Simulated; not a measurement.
**Geometry relaxation, with input and output: MgI2**

System: MgI2 (P-3m1, 3 atoms in the cell).
Method: DFT PBE+D3(BJ), scalar-relativistic, plane waves, PAW, no spin polarisation.

The structure derives from an entry of the Crystallography Open Database. Figures and captions count atoms from 1; the log counts them from 0 in places.

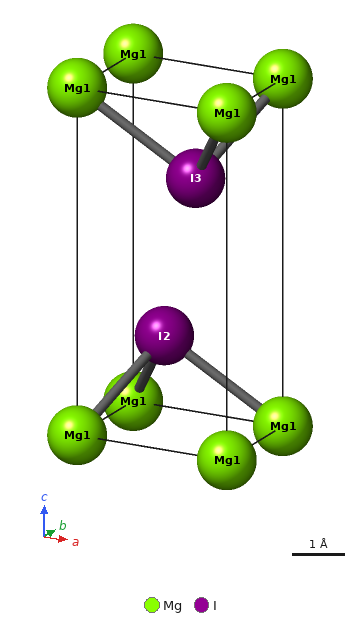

The structure as given in the input (ball-and-stick view of the cell of the calculation, seen slightly off an axis; atoms are numbered from 1 in the order of the input).

**Input file**
```yaml
crystal:
  lattice:
    - [4.168194421, 0.0, 0.0]
    - [-2.0840972105, 3.6097622565, 0.0]
    - [0.0, 0.0, 6.904322271]
  atoms:
    - { symbol: Mg, position: [0.0, 0.0, 0.0] }
    - { symbol: I, position: [0.3333333333, 0.6666666667, 0.2451556317] }
    - { symbol: I, position: [0.6666666667, 0.3333333333, 0.7548443683] }
basis:
  ecutwfc: 420
kpoints:
  mp_grid: { grid: [6, 6, 4] }
hamiltonian:
  xc: pbe
  dispersion: d3bj
scf:
  occupations: { method: gaussian, width: 0.02 }
output:
  forces: true
  stress: true
  eigenvalues: true
relax:
  adjacent_minimum: "off"
  f_tol: 0.01
  max_steps: 30
  cell: { stress_tol: 0.1, fix: [volume] }
```

Machine: 1 thread of an x86-64 CPU, shared host.

Launch command:
```bash
dft run input.yaml --threads 1 --pin off --max-ram 2560MiB --backend cpu --events-out ev --progress --plain --runs-dir out
```

**Output**
```
Engine: dft, x86_64-unknown-linux-gnu
Pseudopotentials: kind: paw
Pseudopotential: Mg, paw, valence charge 10, recommended cutoff 420 eV (normal), Mg.paw
Pseudopotential: I, paw, valence charge 17, recommended cutoff 420 eV (normal), I.paw
Functional definition: PBE
  parameter kappa = 0.804
  parameter beta = 0.06672455060314922
  exchange = pbe_x(kappa = kappa, mu = beta*pi^2/3)
  correlation = pbe_c(beta = beta)
Crystal: 3 atoms, lattice volume = 103.884 Å³
Basis set: ecut = 420 eV, 2009 PW (Γ), exchange–correlation on 60×60×96 points (8 copies of the dense FFT grid, shifted against one another)
Bands: 27, of which v1, the nominal top of the filled ones, is band 22 counted from 1 (21 counted from 0)
Symmetry: 12 space group operations
Space group: P-3m1 (ITA 164), of the structure as read, at distance tolerance 4.7e-5 Å
k-points: 24 of 144
Non-local potential: Mg, projectors of the file, l = 0: 3, l = 1: 2, l = 2: 1
Non-local potential: I, projectors of the file, l = 0: 2, l = 1: 2, l = 2: 2, l = 3: 2
PAW form: soft (Blöchl's): semilocal exchange-correlation on the pseudo side does not see the compensation charge
PAW one-centre angular grid: Mg, 110 points (default); XC on 64 Gauss nodes
PAW one-centre angular grid: I, 590 points (default); XC on 64 Gauss nodes
Initial density: superposition of atomic densities (neutral atoms: chi_scale 0, normalization atom), corrected by the library's trained network
Initial wavefunctions: pseudopotential atomic-orbital guess
Functional: x = pbe(κ = 0.804, μ = 0.2195149727645171), c = pbe(β = 0.06672455060314922)
SCF iter   1: F=—  HF=-16953.700512 eV  |F-HF|=—  |Δ(HF+E_count)|=         —  Δρ=6.62e-4  dr2=2.68e-4  ethr=1.77e-3  ⟨swp⟩=8.1  Hψ=3286  notcnv=0
preconditioner: auto → Resta (q_TF=auto, 2.364 Å⁻¹)  ε∞=3.1  [insulator: Δε(μ)=3.508 eV  Ē_g=10.121 eV  σ=0.020 eV  W_gap=1.00  n_scr=22 (ndim 8)  ℏωp=14.6 eV  f_vac=0.091  D(μ)=0.00/eV (n_scr^D=0)  ε∞_Penn≈3.1]
SCF iter   2: F=—  HF=-16953.699892 eV  |F-HF|=—  |Δ(HF+E_count)|=   6.20e-4  Δρ=4.83e-4  dr2=4.56e-4  ethr=6.09e-7  ⟨swp⟩=3.0  Hψ=1568  notcnv=0  defer=23
SCF iter   3: F=—  HF=-16953.699869 eV  |F-HF|=—  |Δ(HF+E_count)|=   2.36e-5  Δρ=2.54e-4  dr2=8.32e-5  ethr=6.09e-7  ⟨swp⟩=2.5  Hψ=985  notcnv=0  defer=23
SCF iter   4: F=—  HF=-16953.699937 eV  |F-HF|=—  |Δ(HF+E_count)|=   6.80e-5  Δρ=7.25e-5  dr2=8.26e-6  ethr=1.89e-7  ⟨swp⟩=3.0  Hψ=1252  notcnv=0  defer=23
SCF iter   5: F=—  HF=-16953.699939 eV  |F-HF|=—  |Δ(HF+E_count)|=   2.13e-6  Δρ=3.43e-5  dr2=2.61e-6  ethr=1.88e-8  ⟨swp⟩=3.0  Hψ=1206  notcnv=0  defer=23
SCF iter   6: F=—  HF=-16953.699939 eV  |F-HF|=—  |Δ(HF+E_count)|=   2.00e-7  Δρ=7.31e-6  dr2=1.05e-7  ethr=5.93e-9  ⟨swp⟩=3.0  Hψ=1184  notcnv=0  defer=23
SCF iter   7: F=-16953.699939 eV  HF=-16953.699939 eV  |F-HF|=2.50e-9  |Δ(HF+E_count)|=   1.03e-7  Δρ=1.67e-6  dr2=4.81e-9  ethr=2.27e-10  ⟨swp⟩=9.8  Hψ=2869  notcnv=0
SCF 1 converged in 7 iterations: F = -16953.699939 eV  dr2 = 4.81e-9
  greatest PAW one-centre occupation: 1.000 electrons in one spin orbital (limit 2), on the Mg atom at site 0 (counted from 0), in its partial waves of l = 0
relax step   1: F+E_penalty+E_count = -16953.69993927 eV  Δ(F+E_penalty+E_count) = +0.000e0 eV  max|allowed force component| = 1.344e-1 eV/Å  Δτ_max = 0.0000 Å  P = -0.908 GPa  Ω = 103.884 Å³  fix = [volume]  reactions: volume -0.908 GPa  (7 SCF iters, dr2 threshold 1.00e-7 eV, accepted)
Basis set: ecut = 420 eV, 1997 PW (Γ), exchange–correlation on 60×60×96 points (8 copies of the dense FFT grid, shifted against one another)
Initial density: handed on by an earlier stage of this run
Initial wavefunctions: those handed on with the density
iter 1 solved again at ethr=5.73e-6 eV; its pass at ethr=3.10e-3 eV (dr2=2.52e-3 eV) is discarded
SCF iter   1: F=—  HF=-16953.702574 eV  |F-HF|=—  |Δ(HF+E_count)|=         —  Δρ=1.87e-3  dr2=2.50e-3  ethr=5.73e-6  ⟨swp⟩=2.5  Hψ=3816  notcnv=0
preconditioner: auto → Resta (q_TF=auto, 2.364 Å⁻¹)  ε∞=3.0  [insulator: Δε(μ)=3.572 eV  Ē_g=10.211 eV  σ=0.020 eV  W_gap=1.00  n_scr=22 (ndim 8)  ℏωp=14.6 eV  f_vac=0.112  D(μ)=0.00/eV (n_scr^D=0)  ε∞_Penn≈3.0]
SCF iter   2: F=—  HF=-16953.702071 eV  |F-HF|=—  |Δ(HF+E_count)|=   5.02e-4  Δρ=1.00e-3  dr2=6.04e-4  ethr=5.68e-6  ⟨swp⟩=2.0  Hψ=858  notcnv=0
SCF iter   3: F=—  HF=-16953.701961 eV  |F-HF|=—  |Δ(HF+E_count)|=   1.10e-4  Δρ=1.69e-4  dr2=4.29e-5  ethr=1.37e-6  ⟨swp⟩=2.0  Hψ=894  notcnv=0
SCF iter   4: F=—  HF=-16953.701969 eV  |F-HF|=—  |Δ(HF+E_count)|=   7.57e-6  Δρ=5.25e-5  dr2=4.27e-6  ethr=9.76e-8  ⟨swp⟩=2.0  Hψ=1147  notcnv=0
SCF iter   5: F=-16953.701971 eV  HF=-16953.701971 eV  |F-HF|=2.35e-7  |Δ(HF+E_count)|=   1.76e-6  Δρ=1.26e-5  dr2=2.15e-7  ethr=6.82e-10  ⟨swp⟩=4.6  Hψ=2853  notcnv=0
SCF 2 converged in 5 iterations: F = -16953.701971 eV  dr2 = 2.15e-7
relax step   2: F+E_penalty+E_count = -16953.70197076 eV  Δ(F+E_penalty+E_count) = -2.031e-3 eV  max|allowed force component| = 1.052e-1 eV/Å  Δτ_max = 0.0465 Å  P = -0.219 GPa  Ω = 103.884 Å³  energy of the carried Pulay correction = +5.719e-18 eV  fix = [volume]  reactions: volume -0.219 GPa  (5 SCF iters, dr2 threshold 3.00e-7 eV, accepted)
iter 1 solved again at ethr=7.60e-7 eV; its pass at ethr=3.10e-3 eV (dr2=3.34e-4 eV) is discarded
SCF iter   1: F=—  HF=-16953.704358 eV  |F-HF|=—  |Δ(HF+E_count)|=         —  Δρ=7.10e-4  dr2=4.86e-4  ethr=7.60e-7  ⟨swp⟩=2.8  Hψ=3754  notcnv=0
preconditioner: auto → Resta (q_TF=auto, 2.364 Å⁻¹)  ε∞=3.0  [insulator: Δε(μ)=3.574 eV  Ē_g=10.184 eV  σ=0.020 eV  W_gap=1.00  n_scr=22 (ndim 8)  ℏωp=14.6 eV  f_vac=0.103  D(μ)=0.00/eV (n_scr^D=0)  ε∞_Penn≈3.0]
SCF iter   2: F=—  HF=-16953.704262 eV  |F-HF|=—  |Δ(HF+E_count)|=   9.58e-5  Δρ=3.87e-4  dr2=1.01e-4  ethr=7.60e-7  ⟨swp⟩=2.0  Hψ=771  notcnv=0
SCF iter   3: F=—  HF=-16953.704267 eV  |F-HF|=—  |Δ(HF+E_count)|=   4.28e-6  Δρ=8.40e-5  dr2=1.03e-5  ethr=2.29e-7  ⟨swp⟩=2.0  Hψ=791  notcnv=0
SCF iter   4: F=—  HF=-16953.704266 eV  |F-HF|=—  |Δ(HF+E_count)|=   4.63e-7  Δρ=2.33e-5  dr2=8.09e-7  ethr=2.34e-8  ⟨swp⟩=2.0  Hψ=1066  notcnv=0
SCF iter   5: F=-16953.704267 eV  HF=-16953.704266 eV  |F-HF|=4.90e-8  |Δ(HF+E_count)|=   2.53e-7  Δρ=6.29e-6  dr2=4.58e-8  ethr=6.82e-10  ⟨swp⟩=6.8  Hψ=2641  notcnv=0
SCF 3 converged in 5 iterations: F = -16953.704267 eV  dr2 = 4.58e-8
relax step   3: F+E_penalty+E_count = -16953.70426654 eV  Δ(F+E_penalty+E_count) = -2.296e-3 eV  max|allowed force component| = 1.537e-3 eV/Å  Δτ_max = 0.0169 Å  P = -0.472 GPa  Ω = 103.884 Å³  energy of the carried Pulay correction = +2.859e-18 eV  fix = [volume]  reactions: volume -0.472 GPa  (5 SCF iters, dr2 threshold 3.00e-7 eV, accepted)
Initial wavefunctions: pseudopotential atomic-orbital guess (no wavefunctions were taken with the density)
iter 1 solved again at ethr=9.44e-7 eV; its pass at ethr=3.10e-3 eV (dr2=4.15e-4 eV) is discarded
SCF iter   1: F=—  HF=-16953.702736 eV  |F-HF|=—  |Δ(HF+E_count)|=         —  Δρ=2.04e-4  dr2=1.04e-6  ethr=9.44e-7  ⟨swp⟩=3.0  Hψ=4766  notcnv=0
eigensolver tolerance schedule: the retry pair's looser diagonalisation over-reported the residual by 399.62 of it (diagonalisation noise at 0.14 of the residual, at the tolerance the schedule requests for it); recorded, not acted on — ethr = c·dr2/N_el stays at c = 1.0e-1
preconditioner: auto → Resta (q_TF=auto, 2.364 Å⁻¹)  ε∞=3.0  [insulator: Δε(μ)=3.579 eV  Ē_g=10.184 eV  σ=0.020 eV  W_gap=1.00  n_scr=22 (ndim 8)  ℏωp=14.6 eV  f_vac=0.103  D(μ)=0.00/eV (n_scr^D=0)  ε∞_Penn≈3.0]
SCF iter   2: F=—  HF=-16953.703859 eV  |F-HF|=—  |Δ(HF+E_count)|=   1.12e-3  Δρ=1.03e-4  dr2=2.51e-7  ethr=2.36e-9  ⟨swp⟩=2.5  Hψ=895  notcnv=0
SCF iter   3: F=—  HF=-16953.704267 eV  |F-HF|=—  |Δ(HF+E_count)|=   4.08e-4  Δρ=6.95e-6  dr2=5.62e-9  ethr=5.71e-10  ⟨swp⟩=2.0  Hψ=840  notcnv=0
SCF iter   4: F=—  HF=-16953.704269 eV  |F-HF|=—  |Δ(HF+E_count)|=   1.79e-6  Δρ=7.12e-7  dr2=6.10e-10  ethr=1.28e-11  ⟨swp⟩=2.0  Hψ=1053  notcnv=0
SCF iter   5: F=-16953.704269 eV  HF=-16953.704269 eV  |F-HF|=7.64e-10  |Δ(HF+E_count)|=   2.28e-9  Δρ=2.80e-7  dr2=9.79e-11  ethr=1.00e-12  ⟨swp⟩=5.9  Hψ=2599  notcnv=0
SCF 4 converged in 5 iterations: F = -16953.704269 eV  dr2 = 9.79e-11
relax step   4: F+E_penalty+E_count = -16953.70426903 eV  Δ(F+E_penalty+E_count) = -2.496e-6 eV  max|allowed force component| = 1.517e-3 eV/Å  Δτ_max = 0.0000 Å  P = -0.472 GPa  Ω = 103.884 Å³  fix = [volume]  reactions: volume -0.472 GPa  stress off target by 8.97e-2 GPa on what of the cell is left free  SCF on the basis re-selected at this cell (its energy is not comparable with the rows above)  (5 SCF iters)
```

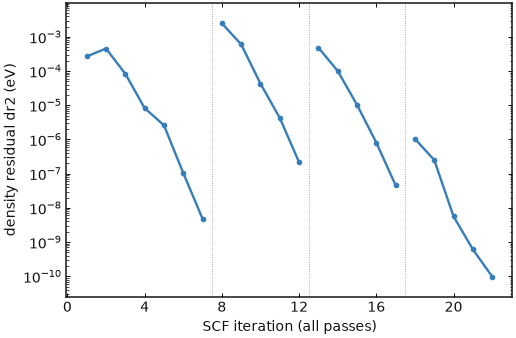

Convergence of the self-consistent field: density residual dr2 against the SCF iteration. The dotted lines part the SCF passes of the relaxation: geometry steps, rejected trials and re-solves on a re-selected basis. The passes take 7, 5, 5 and 5 iterations.

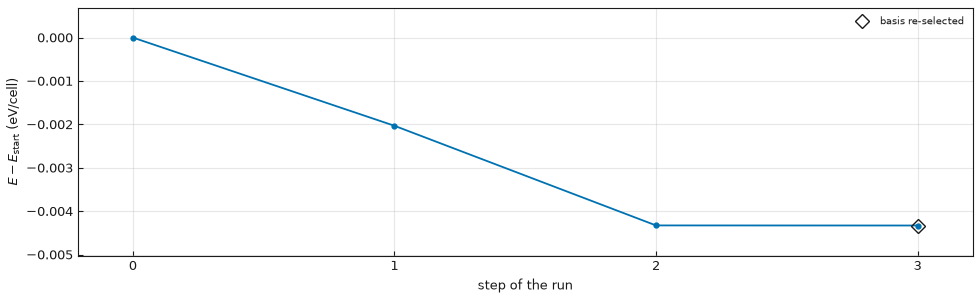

Progress of the relaxation, step by step (the first geometry is step 0 here and step 1 in the log).

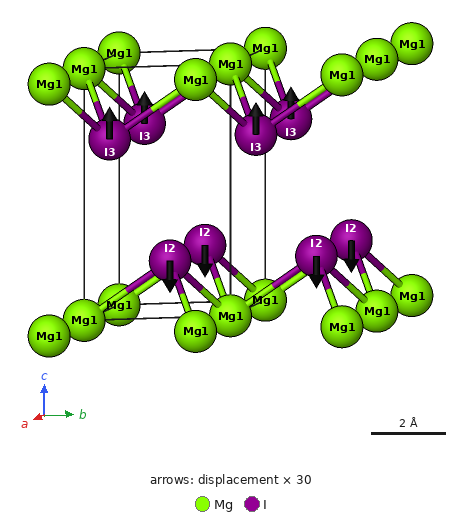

The starting structure with the displacements (without the part carried along by the change of the cell) as black arrows, magnified 30 times (ball-and-stick view of the cell of the calculation, repeated 2 × 2 × 1, seen slightly off an axis). Over 2 geometry steps the energy falls by 4.3 meV per cell of the calculation. Largest force component: 0.13 eV/Å at the start, 0.0015 eV/Å at the end. Pressure: −0.91 GPa at the start and −0.47 GPa at the end. The largest moves relative to the cell, 0.030 Å, are those of I2 and I3. Mg stays in place. The drawn cell changes at constant volume: a = b 4.168 → 4.155 Å (−0.3 %), c 6.904 → 6.947 Å (+0.6 %). Distances before and after: Mg1–I2 2.942 → 2.925 Å. The space group stays P-3m1 (No. 164). A last SCF at the same geometry on a re-selected plane-wave basis shifts the energy by next to nothing (0.0 meV per cell of the calculation). (Atoms are counted from 1 in the order of the input.)

```
basis re-selected at this cell: Δ(F+E_penalty+E_count) = -2.496e-6 eV, ΔP = -0.000 GPa vs the last step (what re-selecting the basis moved, of the pressure what is left beyond the Pulay correction that the steps carried, after the strain that the cell walked since its last selection, with what the two solves' SCF thresholds leave and, on support functions, any second-order correction that the steps lacked; it is no measure of the basis error at this ecutwfc). This SCF's stress stands 8.97e-2 GPa from its target on what of the cell is left free (relax.cell.stress_tol is 1.00e-1 GPa) and its largest allowed force component is 1.52e-3 eV/Å (relax.f_tol is 1.00e-2 eV/Å): within both
SCF converged after 5 iterations
Free energy (F): -16953.704269 eV
Harris-Foulkes:  -16953.704269 eV  (|F-HF|=7.64e-10)
Internal energy: -16953.704269 eV  (E = F + TS)
E sigma→0 (E₀):  -16953.704269 eV
Fermi energy:    6.508297 eV
--- Per-component energies (eV) ---
  E_band       = -1130.311550
  E_kinetic    = 453.903695
  E_local      = -5880.793447  (includes V_loc(G=0)·N_el)
  E_nonlocal   = -85.644793
  E_hartree    = 2770.376468
  E_xc         = -285.227604
  E_vxc        = -294.770336  (∫ρ·V_xc dr)
  E_paw        = -9926.289567  (= ΣΔE_a)
  E_vpaw       = -863.759757  (= ΣTr[D̂ρ^β])
  E_aug_tail   = -0.000023  (compensation charges beyond the density's cutoff)
  E_ewald      = -3999.113021
  E_disp       = -0.915977  (pairwise vdW)
  E_smearing   = -0.000000  (= −TS)
  E_closure    = 0.000000  (closes the sum)
  Σ components = -16953.704269   (vs F -16953.704269, Δ=0.00e0)
--- Forces (eV/Å), atoms counted from 1 ---
  atom   1  Mg     0.00000000     0.00000000     0.00000000
  atom   2  I      0.00000000    -0.00000000     0.00151733
  atom   3  I     -0.00000000     0.00000000    -0.00151733
  max |Σ_I F_I| component: 2.31e-18 eV/Å
--- Stress (GPa, compression-positive) ---
       -0.516688       0.000000       0.000000
       -0.000000      -0.516688       0.000000
        0.000000       0.000000      -0.382070
  P = ⅓ Tr σ = -0.4718 GPa (-4.718 kbar)
--- Band table (eV; the first three rows and the last of 24) ---
  k-point 0: bands = ["-70.4746", "-38.8748", "-38.8748", "-38.8745", "-38.8745", "-38.8635", "-38.8635", "-38.8631", "-38.8631", "-38.8582", "-38.8579", "-37.2275", "-37.2275", "-37.2271", "-7.2804", "-6.5989", "1.2680", "4.3315", "4.3315", "4.6964", "4.6964", "4.7190", "8.4591", "9.5656", "11.4896", "11.4896", "12.2080"]
  k-point 1: bands = ["-70.4746", "-38.8748", "-38.8748", "-38.8745", "-38.8745", "-38.8635", "-38.8635", "-38.8631", "-38.8631", "-38.8582", "-38.8580", "-37.2275", "-37.2275", "-37.2271", "-7.2228", "-6.6770", "1.5702", "4.0882", "4.3684", "4.3684", "4.6578", "4.6578", "8.9604", "9.6091", "11.4002", "11.4002", "12.4029"]
  k-point 2: bands = ["-70.4746", "-38.8748", "-38.8748", "-38.8745", "-38.8745", "-38.8634", "-38.8634", "-38.8632", "-38.8632", "-38.8581", "-38.8580", "-37.2275", "-37.2275", "-37.2271", "-7.1430", "-6.7769", "2.0468", "3.3558", "4.4198", "4.4198", "4.6047", "4.6047", "9.4037", "9.6361", "11.3238", "11.3238", "12.6424"]
  k-point 23: bands = ["-70.4746", "-38.8742", "-38.8741", "-38.8740", "-38.8740", "-38.8636", "-38.8636", "-38.8636", "-38.8633", "-38.8576", "-38.8576", "-37.2283", "-37.2283", "-37.2266", "-6.4113", "-6.4113", "1.6174", "2.0410", "2.0410", "2.5835", "4.1931", "4.1931", "9.5385", "10.5442", "10.5442", "12.1241", "13.1214"]
--- Relaxed structure (3 steps of the walk, 3 accepted, 1 SCFs on fresh bases) ---
  F+E_penalty+E_count = -16953.70426903 eV   max|allowed force component| = 1.517e-3 eV/Å   (the final SCF, on the basis selected at the relaxed cell)
  cell:  # Å, volume = 103.8838 Å³
    - [4.155445663427281, 0.0, 9.46495496886127e-19]
    - [-2.0777228317136407, 3.5987215085739055, -4.732477484430611e-19]
    - [1.5678035327783486e-18, 4.52583776658789e-33, 6.946751681188693]
  atoms:
    - { symbol: Mg, position: [-2.994471460129663e-34, 4.7980985326106245e-35, -9.273015376718553e-69] }
    - { symbol: I, position: [0.3333333333333333, 0.6666666666666666, 0.24086312351055023] }
    - { symbol: I, position: [0.6666666666666666, 0.3333333333333333, 0.7591368764894498] }
```

**Trajectory as extended XYZ (Å, eV, eV/Å), 4 frames, from step=1 to step=4**
```
3
Lattice="4.1682 0.0000 0.0000 -2.0841 3.6098 0.0000 0.0000 0.0000 6.9043" Properties=species:S:1:pos:R:3:forces:R:3 step=1 energy=-16953.69994 pressure_GPa=-0.91
Mg    0.0000    0.0000    0.0000    0.0000   0.0000   0.0000
I     0.0000    2.4065    1.6926    0.0000   0.0000  -0.1344
I     2.0841    1.2033    5.2117    0.0000   0.0000   0.1344
3
Lattice="4.1608 0.0000 0.0000 -2.0804 3.6033 0.0000 0.0000 0.0000 6.9290" Properties=species:S:1:pos:R:3:forces:R:3 step=2 energy=-16953.70197 pressure_GPa=-0.22
Mg    0.0000    0.0000    0.0000    0.0000   0.0000   0.0000
I     0.0000    2.4022    1.6520    0.0000   0.0000   0.1052
I     2.0804    1.2011    5.2770    0.0000   0.0000  -0.1052
3
Lattice="4.1554 0.0000 0.0000 -2.0777 3.5987 0.0000 0.0000 0.0000 6.9468" Properties=species:S:1:pos:R:3:forces:R:3 step=3 energy=-16953.70427 pressure_GPa=-0.47
Mg    0.0000    0.0000    0.0000    0.0000   0.0000   0.0000
I     0.0000    2.3991    1.6732    0.0000   0.0000   0.0015
I     2.0777    1.1996    5.2735    0.0000   0.0000  -0.0015
3
Lattice="4.1554 0.0000 0.0000 -2.0777 3.5987 0.0000 0.0000 0.0000 6.9468" Properties=species:S:1:pos:R:3:forces:R:3 step=4 energy=-16953.70427 pressure_GPa=-0.47
Mg    0.0000    0.0000    0.0000    0.0000   0.0000   0.0000
I     0.0000    2.3991    1.6732    0.0000   0.0000   0.0015
I     2.0777    1.1996    5.2735    0.0000   0.0000  -0.0015
```

**Key numbers**

| quantity | value |
| --- | --- |
| outcome | converged |
| space group (tolerance 0.01 Å) | P-3m1 (164) |
| electrons treated | 44 |
| free energy | −16953.7043 eV |
| Fermi energy | 6.508 eV |
| gap on the k-point mesh | 3.58 eV |
| pressure | −0.47 GPa |
| final volume | 103.88 Å³ |
| largest force (length of the vector) at the end | 0.002 eV/Å |
| final cell | a = 4.155 Å, b = 4.155 Å, c = 6.947 Å, α = 90.00°, β = 90.00°, γ = 120.00° |
| wall time | 8.3 s |
| peak memory | 0.45 GiB |
